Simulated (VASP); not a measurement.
# Electron bands of Bi₂Pd, by element

Urvantsevite (Bi₂Pd) in the tetragonal space group I4/mmm, a = 3.449 Å and c = 13.320 Å. Calculated in VASP with the r²SCAN functional (9 × 9 × 9 k-points). The size of the dots shows how much of each state lies on each element, as shares of the weight projected on atoms.

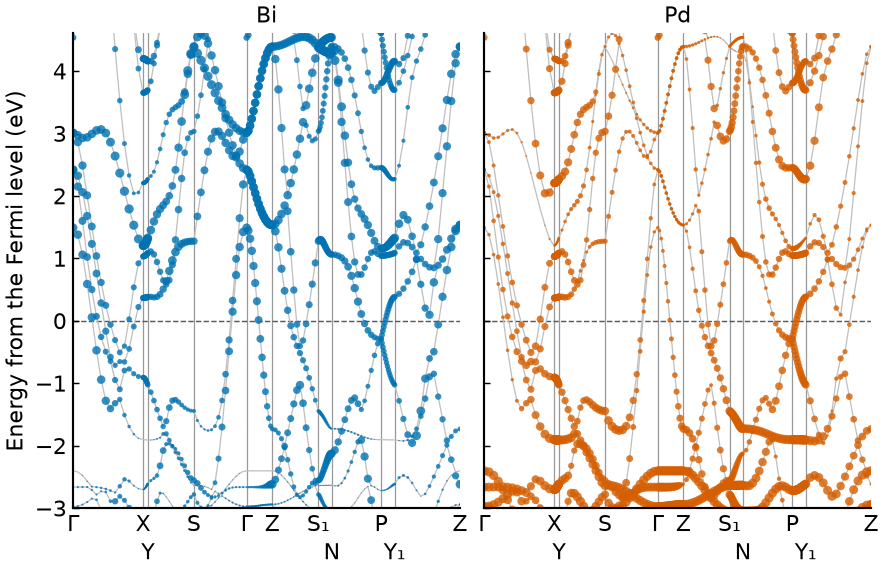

Within 0.3 eV of the Fermi level the states on these lines have 54 % of their weight on Bi and 46 % on Pd. No spin–orbit coupling is included, which for Bi changes the bands noticeably.

Measured cost: 7.9 min on 4 MPI ranks of AMD EPYC 7R13 (Zen 3), shared host (VASP, SCF and bands, r2SCAN, Bi2Pd, 3 atoms, k-mesh 9×9×9, cutoff 400 eV).
